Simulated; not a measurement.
# MoS₂: electron bands

MoS₂, hexagonal, space group P6̄m2 (No. 187), with a = 3.141 Å and c = 17.337 Å. The bands below were computed with PBEsol (a plane-wave cutoff of 420 eV and 12 × 12 × 2 k-points). Dots are the computed points. Zero is the top of the valence band.

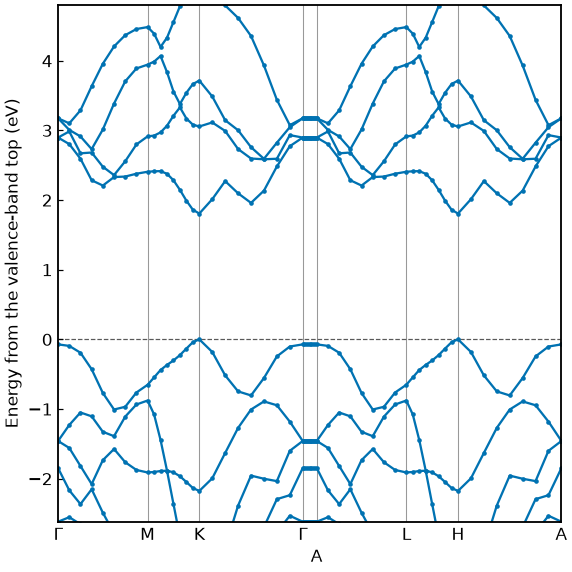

**Where on the path is the highest filled state?** At K and H.

**Where is the bottom of the conduction band?** At K and H.

**Is the gap on this path direct, and how large is it?** Direct, 1.81 eV.

PBEsol as a rule gives too small a gap, so the measured one is probably larger. The run leaves out spin–orbit coupling, which splits some of these bands by up to a few tenths of an eV.

Measured cost of the runs behind these results (PBEsol, MoS2, 3 atoms, k-mesh 12×12×2, cutoff 420 eV), all on 2 threads of Arm Neoverse V2, shared host:

| run | dense mesh | wall time |
| --- | --- | --- |
| cell relaxation | – | 14 s |
| SCF, dense-mesh levels and bands, from a saved state | 24×24×4 | 26 s |
